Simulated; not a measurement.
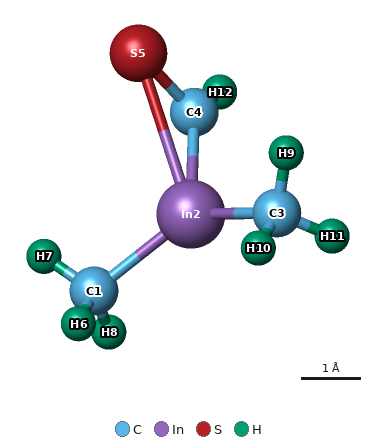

**Figure 1.** The structure (ball-and-stick view, seen at a tilt; atoms are numbered from 1 in the order of the input). Sticks mark near contacts.

**Run report: C$_{3}$H$_{7}$InS, single-point calculation**

The run: single-point calculation of C$_{3}$H$_{7}$InS. Method and program: UKS B97M-V/def2-TZVPD.

The geometry comes from this level: PBE0-D4/def2-TZVP. Figures and captions count atoms from 1; the log counts them from 0 in places.

What the program printed
```
Functional definition: B97M-V
  name "B97M-V"
  cite "Mardirossian & Head-Gordon, J. Chem. Phys. 142, 074111 (2015) doi:10.1063/1.4907719"
  cite "Becke, J. Chem. Phys. 107, 8554 (1997) doi:10.1063/1.475007"
  cite "Vydrov & Van Voorhis, J. Chem. Phys. 133, 244103 (2010) doi:10.1063/1.3521275"
  # Of w^i u^j: cxij and so on, Table III.
  parameter cx00 = 1.000
  parameter cx01 = 1.308
  parameter cx02 = 1.901
  parameter cx10 = 0.416
  parameter cx11 = 3.070
  parameter css00 = 1.000
  parameter css02 = -1.855
  parameter css10 = -5.668
  parameter css32 = -20.497
  parameter css42 = -20.364
  parameter cos00 = 1.000
  parameter cos01 = 1.573
  parameter cos03 = -6.298
  parameter cos10 = 2.535
  parameter cos32 = -6.427
  parameter b = 6.0
  parameter c = 0.01
  gx(w, u) = cx00 + cx01*u + cx02*u^2 + (cx10 + cx11*u)*w
  gss(w, u) = css00 + css02*u^2 + css10*w + (css32*w^3 + css42*w^4)*u^2
  gos(w, u) = cos00 + cos01*u + cos03*u^3 + cos10*w + cos32*w^3*u^2
  exchange = spin_sum(e_x_unif_s*gx(b97_w, b97_u_x))
  correlation = spin_sum(e_c_pw_mod_same_spin*gss(b97_w, b97_u_same))
      + integral(e_c_pw_mod_opposite_spin*gos(b97_w_opposite, b97_u_opposite)) + vv10(b, c)
697 factors; integrals over basis functions are off by at most 4.6e-1 eV
mean field evaluation 1: about -19210.6953 eV, gradient 6.6e1 eV
mean field evaluation 2: about -19176.6642 eV, gradient 9.3e1 eV
mean field evaluation 4: about -19230.6953 eV, gradient 1.6e1 eV
mean field evaluation 8: about -19232.1625 eV, gradient 3.5e-1 eV
mean field evaluation 16: about -19232.1631 eV, gradient 7.4e-5 eV
mean field -19232.16310261 eV, -706.7689579927 hartree, gradient 7.5e-5 eV, S^2 0.000000; 1 other end points of the search recorded, 0 dependent functions left out
the calculation of the forces begins
reference -19232.16320327 eV, -706.7689616918 hartree; 31, 31 occupied and 245, 245 virtual orbitals, 697 factors
Total energy: -19232.16320327 eV, -706.7689616918 hartree
Atom 0 at    -2.121340    -0.022790     0.261942 Å, force    -0.242310     0.024852     0.037115 eV/Å
Atom 1 at    -0.006594    -0.132041    -0.097788 Å, force    -0.024154    -0.045833     0.060074 eV/Å
Atom 2 at     1.605698    -0.840180     1.132076 Å, force     0.190305    -0.072917     0.141036 eV/Å
Atom 3 at     0.638539     0.862292    -1.919438 Å, force     0.064765    -0.042871    -0.330565 eV/Å
Atom 4 at     0.836786     2.374550    -1.358266 Å, force     0.003275     0.059570     0.046264 eV/Å
Atom 5 at    -2.345696    -0.093991     1.326065 Å, force    -0.005831     0.013303    -0.154797 eV/Å
Atom 6 at    -2.500337     0.923889    -0.124815 Å, force     0.017161    -0.136660     0.063463 eV/Å
Atom 7 at    -2.629245    -0.836842    -0.258786 Å, force     0.039888     0.121210     0.083992 eV/Å
Atom 8 at     2.447793    -0.152842     1.043904 Å, force    -0.090908    -0.112288     0.036497 eV/Å
Atom 9 at     1.306160    -0.912217     2.177526 Å, force     0.074738     0.000386    -0.138655 eV/Å
Atom 10 at     1.927627    -1.825906     0.790815 Å, force    -0.020935     0.132739     0.070761 eV/Å
Atom 11 at     0.840608     0.656088    -2.973236 Å, force    -0.005995     0.058510     0.084815 eV/Å
Dipole moment:    -0.088651    -0.410061    -0.005552 e Å
```

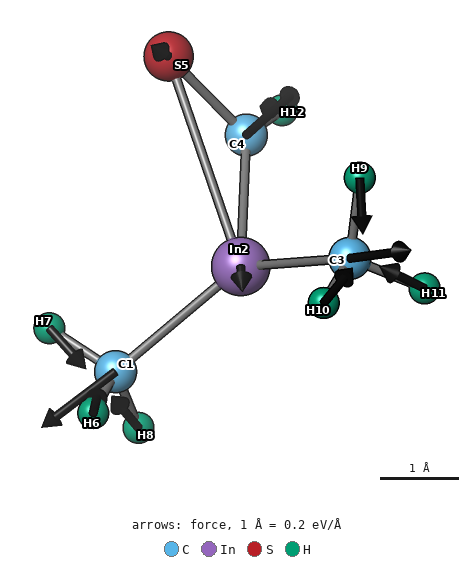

**Figure 2.** Forces on the atoms as black arrows (ball-and-stick view, seen at a tilt; atoms are numbered from 1 in the order of the input). The largest act on C4 (0.34 eV/Å); C1, C3 (0.25 eV/Å); H6, H10 (0.16 eV/Å); H7, H8, H9, H11 (0.15 eV/Å), among others. The geometry is not a stationary point of this energy.

This output came from the following input.

Input
```yaml
crystal:
  periodic: [false, false, false]
  atoms:
    - {symbol: C, position_ang: [-2.121340, -0.022790, 0.261942]}
    - {symbol: In, position_ang: [-0.006594, -0.132041, -0.097788]}
    - {symbol: C, position_ang: [1.605698, -0.840180, 1.132076]}
    - {symbol: C, position_ang: [0.638539, 0.862292, -1.919438]}
    - {symbol: S, position_ang: [0.836786, 2.374550, -1.358266]}
    - {symbol: H, position_ang: [-2.345696, -0.093991, 1.326065]}
    - {symbol: H, position_ang: [-2.500337, 0.923889, -0.124815]}
    - {symbol: H, position_ang: [-2.629245, -0.836842, -0.258786]}
    - {symbol: H, position_ang: [2.447793, -0.152842, 1.043904]}
    - {symbol: H, position_ang: [1.306160, -0.912217, 2.177526]}
    - {symbol: H, position_ang: [1.927627, -1.825906, 0.790815]}
    - {symbol: H, position_ang: [0.840608, 0.656088, -2.973236]}
basis:
  gaussian: {orbitals: def2-TZVPD, fitting: {mean_field: def2-universal-jkfit}}
magnetization: {spin_polarized: true, initial_magnetization: 0}
hamiltonian: {xc: {name: B97M-V}}
scf: {lower_state_search: light}
output: {forces: true}
```

Launch command:
```bash
dft run in.yaml --threads 4 --pin off --events-out ev --progress --plain --max-ram 10444MiB
```

Summary

- outcome: converged
- total energy: −19232.1632 eV
- SCF solution under orbital rotations: stable
- largest force (length of the vector): 0.340 eV/Å
- dipole moment: 2.02 D
- hardware: 4 threads of Intel Xeon @ 2.50GHz, 15 GiB of memory available, shared host
- wall time: 17 s (CPU time 62 s)
- peak memory: 0.8 GiB
